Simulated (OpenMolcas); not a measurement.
Run report: Cu³⁺, multiconfigurational calculation

- system: Cu³⁺, among 6 point charges of −2.2 e at 2.38 Å, tetragonal octahedron (D4h), axial distortion 0.91, whose field is part of the energies.
- method: state-averaged SS-CASPT2, IPEA shift 0.25, imaginary shift 0.1 hartree, closed shells 3s 3p correlated, active space 8 electrons in the shell 3d, basis ANO-RCC-VTZP, DKH2 scalar Hamiltonian, spin-orbit coupling by RASSI with atomic mean-field integrals (OpenMolcas)

**Input file**
```
&GATEWAY
Coord
1

Cu 0.0 0.0 0.0
Basis=ANO-RCC-VTZP
Group=XYZ
NoMove
AngMom=0.0 0.0 0.0
AMFI
XField
3 Angstrom 0
2.380000 0.000000 0.000000 -2.200000
0.000000 2.380000 0.000000 -2.200000
0.000000 0.000000 2.165800 -2.200000
&SEWARD
&RASSCF
FileOrb=start.orb
Symmetry=1
Spin=3
nActEl=8 0 0
Inactive=3 6
Ras2=5 0
CIRoot=10 10 1
SDav=10
CIMx=300
Iter=120 100
PrWF=0.3
OrbListing=Nothing
MaxOrb=0
>>> COPY $Project.JobIph JOB001
&RASSCF
FileOrb=start.orb
Symmetry=1
Spin=1
nActEl=8 0 0
Inactive=3 6
Ras2=5 0
CIRoot=15 15 1
SDav=15
CIMx=300
Iter=120 100
PrWF=0.3
OrbListing=Nothing
MaxOrb=0
>>> COPY $Project.JobIph JOB002
&RASSI
NrOfJobIphs=2 10 15
1 2 3 4 5 6 7 8 9 10
1 2 3 4 5 6 7 8 9 10 11 12 13 14 15
IphNames
JOB001
JOB002
EJob
SpinOrbit
DIPRint=1.0
SOCoupling=1000.0
Subsets=2
Property=9
'ANGMOM' 1 'ANGMOM' 2 'ANGMOM' 3 'MLTPL  1' 1 'MLTPL  1' 2 'MLTPL  1' 3
'AMFI' 1 'AMFI' 2 'AMFI' 3
SOProperty=3
'ANGMOM' 1 'ANGMOM' 2 'ANGMOM' 3
>>> COPY JOB001 $Project.JobIph
&CASPT2
Multistate=10 1 2 3 4 5 6 7 8 9 10
NoMult
Frozen=2 3
IPEA=0.25
Imaginary=0.1
MaxIter=60
WThr=0.0 0.3 0.05
PrWF=0.5
NoMix
>>> COPY JOB002 $Project.JobIph
&CASPT2
Multistate=15 1 2 3 4 5 6 7 8 9 10 11 12 13 14 15
NoMult
Frozen=2 3
IPEA=0.25
Imaginary=0.1
MaxIter=60
WThr=0.0 0.3 0.05
PrWF=0.5
NoMix
```

The file start.orb holds starting orbitals from an earlier step. A driver script formed the levels outside the program, from RASSI's spin-orbit matrix and the CASPT2 energies (for multi-state variants, the effective Hamiltonian), averaged over the components of each term or state. The log and the time are those of the CASPT2 step.

Command:
```bash
OMP_NUM_THREADS=1 MOLCAS_MEM=1689 MOLCAS_PROJECT=a pymolcas a.inp > a.log  # once for each step of the input, in one work folder
```

**Output (extracts)**
```
--- CASPT2 ---
Orbital specifications:
      -----------------------

      Symmetry species                           1   2
                                                ag  au
      Frozen orbitals                            2   3
      Inactive orbitals                          1   3
      Active orbitals                            5   0
      Secondary orbitals                        22  23
      Deleted orbitals                           0   0
      Number of basis functions                 30  29
Type of calculation                        SS-CASPT2
      Fock operator                              state-specific
      IPEA shift                                 0.25
      Real shift                                 0.00
      Imaginary shift                            0.10
      The input orbitals will be transformed to quasi-canonical
Reference energy:       -1660.0870987352
      E2 (Non-variational):      -0.6052307721
      Shift correction:          -0.0000609938
      E2 (Variational):          -0.6052917659
      Total energy:           -1660.6923905011
      Residual norm:              0.0000000412
      Reference weight:           0.95018
      Contributions to the CASPT2 correlation energy
      Active & Virtual Only:         -0.2523105401
      One Inactive Excited:          -0.2679398114
      Two Inactive Excited:          -0.0849804206
Reference energy:       -1660.0828264992
      E2 (Non-variational):      -0.6047367716
      Shift correction:          -0.0000608766
      E2 (Variational):          -0.6047976482
      Total energy:           -1660.6876241474
      Residual norm:              0.0000000480
      Reference weight:           0.95028
      Contributions to the CASPT2 correlation energy
      Active & Virtual Only:         -0.2520190646
      One Inactive Excited:          -0.2677512028
      Two Inactive Excited:          -0.0849665042
::    CASPT2 Root  1     Total energy:  -1660.69239050
::    CASPT2 Root  2     Total energy:  -1660.68762415
::    CASPT2 Root  3     Total energy:  -1660.68966764
::    CASPT2 Root  4     Total energy:  -1660.68966763
::    CASPT2 Root  5     Total energy:  -1660.68618069
::    CASPT2 Root  6     Total energy:  -1660.68517813
::    CASPT2 Root  7     Total energy:  -1660.68517813
::    CASPT2 Root  8     Total energy:  -1660.60703383
::    CASPT2 Root  9     Total energy:  -1660.60703382
::    CASPT2 Root 10     Total energy:  -1660.59728289
--- CASPT2 ---
Orbital specifications:
      -----------------------

      Symmetry species                           1   2
                                                ag  au
      Frozen orbitals                            2   3
      Inactive orbitals                          1   3
      Active orbitals                            5   0
      Secondary orbitals                        22  23
      Deleted orbitals                           0   0
      Number of basis functions                 30  29
Type of calculation                        SS-CASPT2
      Fock operator                              state-specific
      IPEA shift                                 0.25
      Real shift                                 0.00
      Imaginary shift                            0.10
      The input orbitals will be transformed to quasi-canonical
Reference energy:       -1659.9998727008
      E2 (Non-variational):      -0.6249607115
      Shift correction:          -0.0000668301
      E2 (Variational):          -0.6250275415
      Total energy:           -1660.6249002423
      Residual norm:              0.0000000211
      Reference weight:           0.94699
      Contributions to the CASPT2 correlation energy
      Active & Virtual Only:         -0.2621515202
      One Inactive Excited:          -0.2692933266
      Two Inactive Excited:          -0.0935158647
Reference energy:       -1659.9974059402
      E2 (Non-variational):      -0.6247491061
      Shift correction:          -0.0000666634
      E2 (Variational):          -0.6248157695
      Total energy:           -1660.6222217097
      Residual norm:              0.0000000262
      Reference weight:           0.94704
      Contributions to the CASPT2 correlation energy
      Active & Virtual Only:         -0.2620306527
      One Inactive Excited:          -0.2691724209
      Two Inactive Excited:          -0.0935460325
::    CASPT2 Root  1     Total energy:  -1660.62490024
::    CASPT2 Root  2     Total energy:  -1660.62222171
::    CASPT2 Root  3     Total energy:  -1660.62151424
::    CASPT2 Root  4     Total energy:  -1660.61904126
::    CASPT2 Root  5     Total energy:  -1660.61904092
::    CASPT2 Root  6     Total energy:  -1660.57812944
::    CASPT2 Root  7     Total energy:  -1660.57453629
::    CASPT2 Root  8     Total energy:  -1660.57453630
::    CASPT2 Root  9     Total energy:  -1660.57419423
::    CASPT2 Root 10     Total energy:  -1660.57275322
::    CASPT2 Root 11     Total energy:  -1660.56849823
::    CASPT2 Root 12     Total energy:  -1660.56849823
::    CASPT2 Root 13     Total energy:  -1660.56067702
::    CASPT2 Root 14     Total energy:  -1660.56055978
::    CASPT2 Root 15     Total energy:  -1660.41208665
```

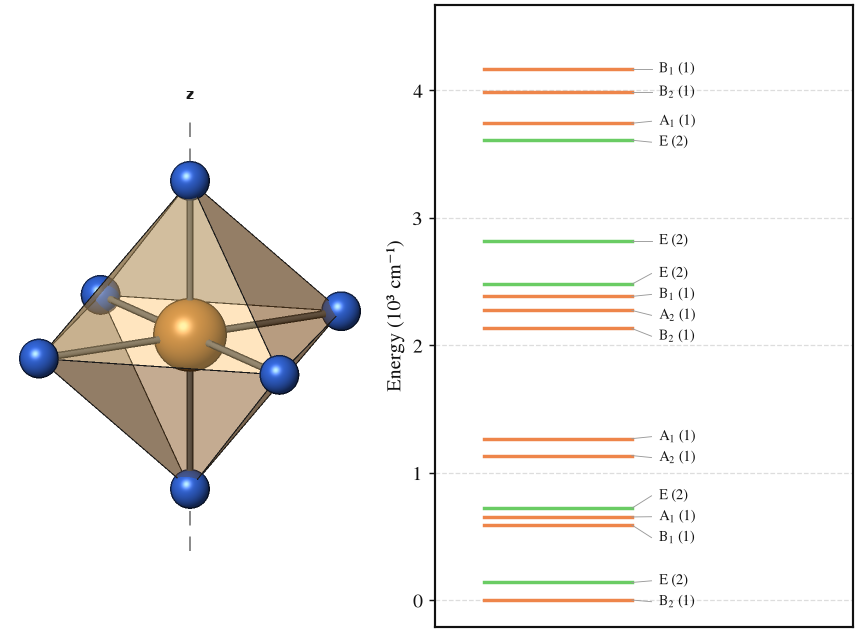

*Cu³⁺ (3d⁸) among 6 point charges of −2.2 e at 2.38 Å, arranged as: tetragonal octahedron (D4h), axial distortion 0.91, with its levels. Labels give the representation in O, Td, D4 or D3 as the site allows (double group for half-integer spin) where it could be assigned and, in brackets, the degeneracy; spin-free states, where drawn, share the zero of the spin-orbit levels.*

The ground level is B₂, non-degenerate, 100 % from states of spin multiplicity 3. The next level lies at 138 cm⁻¹ (E).

**Results in brief**

- outcome: converged
- energy of the lowest spin-free term: −1660.69239 hartree
- energy of the lowest spin-orbit level: −1660.69728 hartree
- CASPT2 correlation energy: −0.6053 hartree
- largest spread among components of a term: 0.1 cm⁻¹
- lowest reference weight: 0.942
- hardware: 1 CPU thread, shared host
- wall time: 3.9 s

**Remarks**

Limits: point charges lack covalency, field too small at true ligand charges.
